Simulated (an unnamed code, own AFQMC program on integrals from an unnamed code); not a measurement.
# FeNH (singlet): quantum Monte Carlo beside coupled cluster, def2-TZVP

Aim: compute FeNH (singlet) with auxiliary-field quantum Monte Carlo on the same integrals as coupled cluster, and set the energies side by side.

Computed with the unnamed code, Gaussian basis, and an in-house AFQMC program on its integrals; all values are calculated. Level: def2-TZVP, frozen cores.

To be run: PBE (unrestricted); CCSD(T) on RHF; CCSDT(Q) on RHF; CCSD(T) on RHF; r2SCAN (unrestricted); CCSD(T) on RHF; PBE0 (unrestricted); B3LYP (unrestricted); wB97M-V (unrestricted); B2PLYP (unrestricted); Phaseless AFQMC, single-determinant trial on RHF; UHF; CCSD(T) on UHF; CCSDT(Q) on UHF; Phaseless AFQMC, single-determinant trial on UHF.

4 further runs of the same task are left out: 4 that didn't finish.

### 1 The geometry

The geometry is a PBE0/def2-TZVP stationary point (not a proven minimum).

3 atoms, charge 0, spin multiplicity 1.

Atoms are counted from 1 here; the program's logs count them from 0.

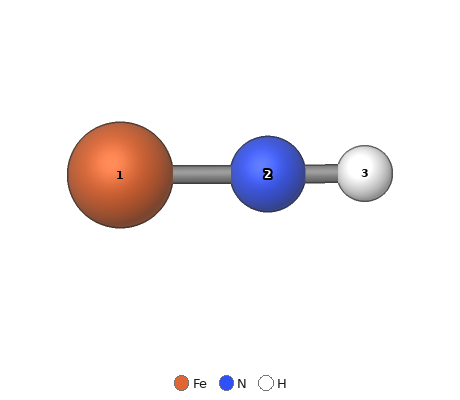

The geometry (iron orange, nitrogen blue, hydrogen white); atoms are numbered from 1 in the order of the file.

### 2 PBE (unrestricted)

Contents of in.yaml:

```yaml
crystal:
  periodic: [false, false, false]
  atoms:
    - {symbol: Fe, position_ang: [0.000000, 0.000000, 1.375554]}
    - {symbol: N, position_ang: [0.000000, 0.000000, -0.178178]}
    - {symbol: H, position_ang: [0.000000, 0.000000, -1.197376]}
basis:
  gaussian: {orbitals: def2-TZVP}
magnetization: {spin_polarized: true, initial_magnetization: 0}
hamiltonian: {xc: {name: PBE}}
output: {orbitals: {seedname: orbitals}}
```

Started as:

```sh
$ dft run in.yaml --threads 1 --pin off --events-out ev --progress --plain --max-ram 8192MiB --backend cpu
```

Output:

```text
Functional definition: PBE
  name "PBE"
  cite "Perdew, Burke & Ernzerhof, Phys. Rev. Lett. 77, 3865 (1996) doi:10.1103/PhysRevLett.77.3865"
  parent pbe
  parameter kappa = 0.804
  parameter beta = 0.06672455060314922
  exchange = pbe_x(kappa = kappa, mu = beta*pi^2/3)
  correlation = pbe_c(beta = beta)
635 factors; their error is unknown
mean field evaluation 1: about -35871.2280 eV, gradient 6.1e1 eV
mean field evaluation 2: about -35651.9012 eV, gradient 2.4e2 eV
mean field evaluation 4: about -35850.9381 eV, gradient 1.1e2 eV
mean field evaluation 8: about -35882.8777 eV, gradient 1.8e-1 eV
mean field evaluation 16: about -35882.9768 eV, gradient 1.6e0 eV
mean field evaluation 32: about -35883.4840 eV, gradient 2.8e-5 eV
mean field evaluation 64: about -35817.2059 eV, gradient 1.4e2 eV
mean field evaluation 96: about -35877.2021 eV, gradient 3.2e1 eV
mean field evaluation 128: about -35881.0142 eV, gradient 1.1e0 eV
mean field evaluation 160: about -35881.5620 eV, gradient 4.3e0 eV
mean field evaluation 192: about -35879.5228 eV, gradient 2.8e1 eV
mean field evaluation 224: about -35881.8978 eV, gradient 6.4e0 eV
mean field evaluation 256: about -35883.1542 eV, gradient 9.2e-1 eV
mean field -35883.48399474 eV, -1318.6937141078 hartree, gradient 5.0e-6 eV, S^2 1.262071; 23 other end points of the search recorded, 0 dependent functions left out
reference -35883.48402839 eV, -1318.6937153441 hartree; 17, 17 occupied and 65, 65 virtual orbitals, 635 factors
Total energy: -35883.48402839 eV, -1318.6937153441 hartree
```

Run time: 22 s. Hardware: 1 thread of AMD EPYC 7R13 (Zen 3), shared host; peak memory 1.7 GiB.

From the report: ⟨S²⟩ of the determinant 1.262 (pure singlet: 0.00). The determinant is far from a pure spin state, so its energy mixes those of several spin states (harmless only where they are near-degenerate, as at dissociation).

### 3 CCSD(T) on RHF

in.yaml: that of step 2 with these lines changed.

```diff
@@ -8,4 +8,3 @@
   gaussian: {orbitals: def2-TZVP}
-magnetization: {spin_polarized: true, initial_magnetization: 0}
-hamiltonian: {xc: {name: PBE}}
-output: {orbitals: {seedname: orbitals}}
+magnetization: {spin_polarized: false}
+correlation: {method: ccsd_t, electrons: outside_noble_gas, hamiltonian_folder: ham}
```

Started as:

```sh
$ dft run in.yaml --threads 1 --pin off --events-out ev --progress --plain --max-ram 24576MiB --backend cuda --devices 0, --max-vram 18GiB
```

Output (excerpt; [...] marks lines left out):

```text
Functional definition: HF
  name "HF"
  cite "Fock, Z. Phys. 61, 126 (1930) doi:10.1007/BF01340294"
  parent pbe
[...]
690 factors; integrals over basis functions are off by at most 1.7e-3 eV
[...]
mean field -35842.00697130 eV, -1317.1694616102 hartree, gradient 1.7e-6 eV, S^2 0.000000; 10 other end points of the search recorded, 0 dependent functions left out; unrestricted orbitals would lower it
[...]
determinant -35842.00697130 eV, -1317.1694616102 hartree, with singles and doubles -35856.01407721 eV, -1317.6842132582 hartree
determinant -35841.72506668 eV, -1317.1591018068 hartree, with singles and doubles -35856.04907694 eV, -1317.6854994747 hartree
determinant -35841.46759659 eV, -1317.1496399553 hartree, with singles and doubles -35854.85544170 eV, -1317.6416341886 hartree
determinant -35840.39153109 eV, -1317.1100952776 hartree, with singles and doubles -35854.50622242 eV, -1317.6288006166 hartree
determinant -35840.21212738 eV, -1317.1035023128 hartree, with singles and doubles -35852.22360658 eV, -1317.5449160317 hartree
determinant -35842.00697130 eV, -1317.1694616102 hartree, with singles and doubles -35856.21002566 eV, -1317.6914142310 hartree
determinant -35841.72506668 eV, -1317.1591018068 hartree, with singles and doubles -35856.19882757 eV, -1317.6910027089 hartree
[...]
unrestricted determinant -35845.19726659 eV, -1317.2867027999 hartree, S^2 2.7874
10 core orbitals not correlated: weight in the atoms' cores, before any rotation towards them, 0.998 or more for the frozen orbitals, at most 0.000 for the correlated occupied ones
reference -35841.72506668 eV, -1317.1591018068 hartree; 7, 7 occupied and 65, 65 virtual orbitals, 690 factors
second order -14.12104827 eV of doubles, -0.00000000 eV of singles
cycle   1  -14.47375832 eV  change    2.6e-6 eV  update   4.7e-6
perturbative correction -1.38780289 eV, -0.0510008155 hartree
Total energy: -35857.58662790 eV, -1317.7420034300 hartree
```

Wall time 23 s (1 × NVIDIA H100 80GB HBM3 with 1 thread of AMD EPYC 7R13 (Zen 3), shared host); peak host memory 1.7 GiB.

From the report: correlation -15.8616 eV; T1 0.120; largest double amplitude 0.08.

This run also writes the integrals to the folder ham.

### 4 CCSDT(Q) on RHF

in.yaml: that of step 3 with these lines changed.

```diff
@@ -9,2 +9,2 @@
 magnetization: {spin_polarized: false}
-correlation: {method: ccsd_t, electrons: outside_noble_gas, hamiltonian_folder: ham}
+correlation: {method: ccsdt_q, electrons: outside_noble_gas}
```

The command is unchanged.

Output (excerpt; [...] marks lines left out):

```text
Functional definition: HF
  name "HF"
  cite "Fock, Z. Phys. 61, 126 (1930) doi:10.1007/BF01340294"
  parent pbe
[...]
1194 factors; integrals over basis functions are off by at most 2.4e-7 eV
[...]
mean field -35842.00699824 eV, -1317.1694626004 hartree, gradient 3.2e-6 eV, S^2 0.000000; 10 other end points of the search recorded, 0 dependent functions left out; unrestricted orbitals would lower it
[...]
determinant -35842.00699824 eV, -1317.1694626004 hartree, with singles and doubles -35856.01412073 eV, -1317.6842148575 hartree
determinant -35841.72510259 eV, -1317.1591031263 hartree, with singles and doubles -35856.04912152 eV, -1317.6855011128 hartree
determinant -35841.46762523 eV, -1317.1496410077 hartree, with singles and doubles -35854.85548331 eV, -1317.6416357177 hartree
determinant -35840.39155380 eV, -1317.1100961123 hartree, with singles and doubles -35854.50623373 eV, -1317.6288010325 hartree
[...]
determinant -35842.00699824 eV, -1317.1694626004 hartree, with singles and doubles -35856.21005964 eV, -1317.6914154797 hartree
determinant -35841.72510259 eV, -1317.1591031263 hartree, with singles and doubles -35856.19886430 eV, -1317.6910040586 hartree
unrestricted determinant -35845.19729307 eV, -1317.2867037731 hartree, S^2 2.7874
10 core orbitals not correlated: weight in the atoms' cores, before any rotation towards them, 0.998 or more for the frozen orbitals, at most 0.000 for the correlated occupied ones
reference -35841.72510259 eV, -1317.1591031263 hartree; 7, 7 occupied and 65, 65 virtual orbitals, 1194 factors
second order -14.12106940 eV of doubles, -0.00000000 eV of singles
cycle   1  -12.02553167 eV  change     2.1e0 eV  update   3.5e-1
[...]
cycle  41  -15.81604624 eV  change    1.2e-6 eV  update   6.1e-7
perturbative correction -0.39558448 eV, -0.0145374616 hartree
WARN: the results are in doubt because among natural orbitals full CI differs from the method by +0.118 eV
Total energy: -35857.93673332 eV, -1317.7548695669 hartree
In doubt: among natural orbitals full CI differs from the method by +0.118 eV
```

Wall time 21 s (1 × NVIDIA H100 80GB HBM3 with 1 thread of AMD EPYC 7R13 (Zen 3), shared host); peak host memory 1.7 GiB.

From the report: correlation -16.2116 eV; T1 0.126; largest double amplitude 0.11. Mind the lines of doubt at the end of the log.

### 5 CCSD(T) on RHF

in.yaml: that of step 4 with these lines changed.

```diff
@@ -7,4 +7,4 @@
 basis:
-  gaussian: {orbitals: def2-TZVP}
+  gaussian: {orbitals: def2-TZVPP}
 magnetization: {spin_polarized: false}
-correlation: {method: ccsdt_q, electrons: outside_noble_gas}
+correlation: {method: ccsd_t, electrons: outside_noble_gas}
```

Same command.

Output (excerpt; [...] marks lines left out):

```text
Functional definition: HF
  name "HF"
  cite "Fock, Z. Phys. 61, 126 (1930) doi:10.1007/BF01340294"
  parent pbe
[...]
731 factors; integrals over basis functions are off by at most 1.3e-3 eV
[...]
mean field -35842.18780494 eV, -1317.1761071239 hartree, gradient 2.3e-6 eV, S^2 0.000000; 10 other end points of the search recorded, 0 dependent functions left out; unrestricted orbitals would lower it
[...]
determinant -35842.18780494 eV, -1317.1761071239 hartree, with singles and doubles -35857.21594372 eV, -1317.7283810376 hartree
determinant -35841.90408993 eV, -1317.1656807898 hartree, with singles and doubles -35857.28326211 eV, -1317.7308549430 hartree
determinant -35841.69075756 eV, -1317.1578409697 hartree, with singles and doubles -35856.09256841 eV, -1317.6870977567 hartree
determinant -35840.57924838 eV, -1317.1169937609 hartree, with singles and doubles -35855.69846423 eV, -1317.6726146950 hartree
determinant -35840.56817051 eV, -1317.1165866568 hartree, with singles and doubles -35853.62028051 eV, -1317.5962428522 hartree
determinant -35842.18780494 eV, -1317.1761071239 hartree, with singles and doubles -35857.31292075 eV, -1317.7319448778 hartree
determinant -35841.90408993 eV, -1317.1656807898 hartree, with singles and doubles -35857.30692937 eV, -1317.7317246989 hartree
[...]
unrestricted determinant -35845.42734121 eV, -1317.2951578862 hartree, S^2 2.7978
10 core orbitals not correlated: weight in the atoms' cores, before any rotation towards them, 0.998 or more for the frozen orbitals, at most 0.000 for the correlated occupied ones
reference -35841.90408993 eV, -1317.1656807898 hartree; 7, 7 occupied and 92, 92 virtual orbitals, 731 factors
second order -15.14976708 eV of doubles, -0.00000000 eV of singles
cycle   1  -15.40283565 eV  change    3.8e-6 eV  update   4.5e-6
perturbative correction -1.48330549 eV, -0.0545104712 hartree
Total energy: -35858.79023107 eV, -1317.7862350308 hartree
```

It took 18 s on 1 × NVIDIA H100 80GB HBM3 with 1 thread of AMD EPYC 7R13 (Zen 3), shared host; peak host memory 1.7 GiB.

From the report: correlation -16.8861 eV; T1 0.120; largest double amplitude 0.10.

### 6 r2SCAN (unrestricted)

in.yaml: that of step 5 with these lines changed.

```diff
@@ -7,4 +7,4 @@
 basis:
-  gaussian: {orbitals: def2-TZVPP}
-magnetization: {spin_polarized: false}
-correlation: {method: ccsd_t, electrons: outside_noble_gas}
+  gaussian: {orbitals: def2-TZVP}
+magnetization: {spin_polarized: true, initial_magnetization: 0}
+hamiltonian: {xc: {name: r2SCAN}}
```

Started as:

```sh
$ dft run in.yaml --threads 1 --pin off --events-out ev --progress --plain --max-ram 8192MiB --backend cpu
```

Output (excerpt; [...] marks lines left out):

```text
Functional definition: r2SCAN
  name "r2SCAN"
  cite "Furness, Kaplan, Ning, Perdew & Sun, J. Phys. Chem. Lett. 11, 8208 (2020) doi:10.1021/acs.jpclett.0c02405"
  cite "Furness, Kaplan, Ning, Perdew & Sun, J. Phys. Chem. Lett. 11, 9248 (2020) doi:10.1021/acs.jpclett.0c03077"
  parent r2scan
[...]
635 factors; their error is unknown
[...]
mean field -35889.78730497 eV, -1318.9253564862 hartree, gradient 1.6e-6 eV, S^2 1.440410; 25 other end points of the search recorded, 0 dependent functions left out
reference -35889.78732281 eV, -1318.9253571416 hartree; 17, 17 occupied and 65, 65 virtual orbitals, 635 factors
Total energy: -35889.78732281 eV, -1318.9253571416 hartree
```

It took 66 s on 1 thread of AMD EPYC 7R13 (Zen 3), shared host; peak memory 1.7 GiB.

From the report: ⟨S²⟩ of the determinant 1.440 (pure singlet: 0.00). The determinant is far from a pure spin state, so its energy mixes those of several spin states (harmless only where they are near-degenerate, as at dissociation).

### 7 CCSD(T) on RHF

in.yaml: that of step 6 with these lines changed.

```diff
@@ -7,4 +7,4 @@
 basis:
-  gaussian: {orbitals: def2-TZVP}
-magnetization: {spin_polarized: true, initial_magnetization: 0}
-hamiltonian: {xc: {name: r2SCAN}}
+  gaussian: {orbitals: "def2-QZVPP.json"}
+magnetization: {spin_polarized: false}
+correlation: {method: ccsd_t, electrons: outside_noble_gas}
```

Started as:

```sh
$ dft run in.yaml --threads 1 --pin off --events-out ev --progress --plain --max-ram 24576MiB --backend cuda --devices 0, --max-vram 18GiB
```

Output (excerpt; [...] marks lines left out):

```text
Functional definition: HF
  name "HF"
  cite "Fock, Z. Phys. 61, 126 (1930) doi:10.1007/BF01340294"
  parent pbe
[...]
1227 factors; integrals over basis functions are off by at most 1.2e-3 eV
[...]
mean field -35843.00394929 eV, -1317.2060998756 hartree, gradient 2.1e-6 eV, S^2 0.000000; 10 other end points of the search recorded, 0 dependent functions left out; unrestricted orbitals would lower it
[...]
determinant -35843.00394929 eV, -1317.2060998756 hartree, with singles and doubles -35858.82065689 eV, -1317.7873531590 hartree
determinant -35842.72079721 eV, -1317.1956942287 hartree, with singles and doubles -35858.87872152 eV, -1317.7894869947 hartree
determinant -35842.52801700 eV, -1317.1886096868 hartree, with singles and doubles -35857.71924401 eV, -1317.7468769822 hartree
determinant -35841.45163480 eV, -1317.1490533706 hartree, with singles and doubles -35855.32980859 eV, -1317.6590668502 hartree
determinant -35841.39470915 eV, -1317.1469613913 hartree, with singles and doubles -35857.29942250 eV, -1317.7314488263 hartree
determinant -35843.00394929 eV, -1317.2060998756 hartree, with singles and doubles -35858.81714686 eV, -1317.7872241679 hartree
determinant -35842.72079721 eV, -1317.1956942287 hartree, with singles and doubles -35858.81386142 eV, -1317.7871034302 hartree
[...]
unrestricted determinant -35846.22905105 eV, -1317.3246201794 hartree, S^2 2.8024
10 core orbitals not correlated: weight in the atoms' cores, before any rotation towards them, 0.998 or more for the frozen orbitals, at most 0.000 for the correlated occupied ones
reference -35842.72079721 eV, -1317.1956942287 hartree; 7, 7 occupied and 170, 170 virtual orbitals, 1227 factors
second order -15.98517387 eV of doubles, -0.00000000 eV of singles
cycle   1  -16.09305146 eV  change    1.3e-5 eV  update   4.4e-6
perturbative correction -1.60527295 eV, -0.0589926928 hartree
Total energy: -35860.41912161 eV, -1317.8460956542 hartree
```

Wall time 28 s (1 × NVIDIA H100 80GB HBM3 with 1 thread of AMD EPYC 7R13 (Zen 3), shared host); peak host memory 1.7 GiB.

From the report: correlation -17.6983 eV; T1 0.119; largest double amplitude 0.08.

### 8 PBE0 (unrestricted)

Contents of in.yaml:

```yaml
crystal:
  periodic: [false, false, false]
  atoms:
    - {symbol: Fe, position_ang: [0.000000, 0.000000, 1.375554]}
    - {symbol: N, position_ang: [0.000000, 0.000000, -0.178178]}
    - {symbol: H, position_ang: [0.000000, 0.000000, -1.197376]}
basis:
  gaussian: {orbitals: def2-TZVP}
magnetization: {spin_polarized: true, initial_magnetization: 0}
hamiltonian: {xc: {name: PBE0}}
output: {orbitals: {seedname: orbitals}}
```

Started as:

```sh
$ dft run in.yaml --threads 1 --pin off --events-out ev --progress --plain --max-ram 8192MiB --backend cpu
```

Output (excerpt; [...] marks lines left out):

```text
Functional definition: PBE0
  name "PBE0"
  cite "Adamo & Barone, J. Chem. Phys. 110, 6158 (1999) doi:10.1063/1.478522"
  cite "Perdew, Burke & Ernzerhof, Phys. Rev. Lett. 77, 3865 (1996) doi:10.1103/PhysRevLett.77.3865"
  parent pbe
[...]
730 factors; their error is unknown
[...]
mean field -35882.48130835 eV, -1318.6568660624 hartree, gradient 1.4e-5 eV, S^2 1.493535; 20 other end points of the search recorded, 0 dependent functions left out
reference -35882.48133552 eV, -1318.6568670611 hartree; 17, 17 occupied and 65, 65 virtual orbitals, 730 factors
Total energy: -35882.48133552 eV, -1318.6568670611 hartree
```

Wall time 38 s (1 thread of AMD EPYC 7R13 (Zen 3), shared host); peak memory 1.7 GiB.

From the report: ⟨S²⟩ of the determinant 1.494 (pure singlet: 0.00). The determinant is far from a pure spin state, so its energy mixes those of several spin states (harmless only where they are near-degenerate, as at dissociation).

### 9 B3LYP (unrestricted)

in.yaml: that of step 8 with these lines changed.

```diff
@@ -9,3 +9,2 @@
 magnetization: {spin_polarized: true, initial_magnetization: 0}
-hamiltonian: {xc: {name: PBE0}}
-output: {orbitals: {seedname: orbitals}}
+hamiltonian: {xc: {name: B3LYP}}
```

Same command.

Output (excerpt; [...] marks lines left out):

```text
Functional definition: B3LYP
  name "B3LYP"
  cite "Stephens, Devlin, Chabalowski & Frisch, J. Phys. Chem. 98, 11623 (1994) doi:10.1021/j100096a001"
  cite "Becke, Phys. Rev. A 38, 3098 (1988) doi:10.1103/PhysRevA.38.3098"
  cite "Lee, Yang & Parr, Phys. Rev. B 37, 785 (1988) doi:10.1103/PhysRevB.37.785"
  cite "Vosko, Wilk & Nusair, Can. J. Phys. 58, 1200 (1980) doi:10.1139/p80-159"
[...]
712 factors; their error is unknown
[...]
mean field -35891.64688867 eV, -1318.9936949266 hartree, gradient 1.0e-5 eV, S^2 1.399190; 18 other end points of the search recorded, 0 dependent functions left out
reference -35891.64707450 eV, -1318.9937017558 hartree; 17, 17 occupied and 65, 65 virtual orbitals, 712 factors
Total energy: -35891.64707450 eV, -1318.9937017558 hartree
```

Run time: 37 s. Hardware: 1 thread of AMD EPYC 7R13 (Zen 3), shared host; peak memory 1.7 GiB.

From the report: ⟨S²⟩ of the determinant 1.399 (pure singlet: 0.00). The determinant is far from a pure spin state, so its energy mixes those of several spin states (harmless only where they are near-degenerate, as at dissociation).

### 10 wB97M-V (unrestricted)

in.yaml: that of step 9 with these lines changed.

```diff
@@ -9,2 +9,3 @@
 magnetization: {spin_polarized: true, initial_magnetization: 0}
-hamiltonian: {xc: {name: B3LYP}}
+hamiltonian: {xc: {name: wB97M-V}}
+output: {orbitals: {seedname: orbitals}}
```

The command is unchanged.

Output (excerpt; [...] marks lines left out):

```text
Functional definition: wB97M-V
  name "wB97M-V"
  cite "Mardirossian & Head-Gordon, J. Chem. Phys. 144, 214110 (2016) doi:10.1063/1.4952647"
  cite "Becke, J. Chem. Phys. 107, 8554 (1997) doi:10.1063/1.475007"
  cite "Vydrov & Van Voorhis, J. Chem. Phys. 133, 244103 (2010) doi:10.1063/1.3521275"
  # Of w^i u^j: cxij and so on, Table III.
[...]
  gx(w, u) = 1 - cx + cx01*u + cx10*w
  gss(w, u) = css00 + css04*u^4 + css10*w + css20*w^2 + css43*w^4*u^3
  gos(w, u) = cos00 + cos10*w + (cos20 + cos21*u)*w^2 + (cos60 + cos61*u)*w^6
[...]
      + integral(e_c_pw_mod_opposite_spin*gos(b97_w_opposite, b97_u_opposite)) + vv10(b, c)
690 factors; their error is unknown
124 factors; integrals over basis functions are off by at most 7.2e-5 eV
[...]
mean field -35887.69395803 eV, -1318.8484274048 hartree, gradient 1.1e-5 eV, S^2 1.395477; 18 other end points of the search recorded, 0 dependent functions left out
reference -35887.69399900 eV, -1318.8484289107 hartree; 17, 17 occupied and 65, 65 virtual orbitals, 690 factors
Total energy: -35887.69399900 eV, -1318.8484289107 hartree
```

Run time: 90 s. Hardware: 1 thread of AMD EPYC 7R13 (Zen 3), shared host; peak memory 1.7 GiB.

From the report: ⟨S²⟩ of the determinant 1.395 (pure singlet: 0.00). The determinant is far from a pure spin state, so its energy mixes those of several spin states (harmless only where they are near-degenerate, as at dissociation).

### 11 B2PLYP (unrestricted)

in.yaml: that of step 10 with these lines changed.

```diff
@@ -9,3 +9,3 @@
 magnetization: {spin_polarized: true, initial_magnetization: 0}
-hamiltonian: {xc: {name: wB97M-V}}
-output: {orbitals: {seedname: orbitals}}
+hamiltonian: {xc: {name: B2PLYP}}
+correlation: {electrons: outside_noble_gas}
```

Launched as before.

Output (excerpt; [...] marks lines left out):

```text
Functional definition: B2PLYP
  name "B2PLYP"
  cite "Grimme, J. Chem. Phys. 124, 034108 (2006) doi:10.1063/1.2148954"
  cite "Becke, Phys. Rev. A 38, 3098 (1988) doi:10.1103/PhysRevA.38.3098"
  cite "Lee, Yang & Parr, Phys. Rev. B 37, 785 (1988) doi:10.1103/PhysRevB.37.785"
[...]
690 factors; integrals over basis functions are off by at most 1.7e-3 eV
[...]
mean field -35876.63028680 eV, -1318.4418449864 hartree, gradient 3.1e-6 eV, S^2 2.313128; 23 other end points of the search recorded, 0 dependent functions left out
10 core orbitals not correlated: weight in the atoms' cores, before any rotation towards them, 0.998 or more for the frozen orbitals, at most 0.001 for the correlated occupied ones
reference -35876.63040603 eV, -1318.4418493682 hartree; 7, 7 occupied and 65, 65 virtual orbitals, 690 factors
second order -15.55840991 eV of doubles, -0.00000000 eV of singles
Total energy: -35880.83117671 eV, -1318.5962248432 hartree
```

It took 76 s on 1 thread of AMD EPYC 7R13 (Zen 3), shared host; peak memory 1.7 GiB.

From the report: ⟨S²⟩ of the determinant 2.313 (pure singlet: 0.00). The determinant is far from a pure spin state, so its energy mixes those of several spin states (harmless only where they are near-degenerate, as at dissociation).

[end of part 1 of 2]
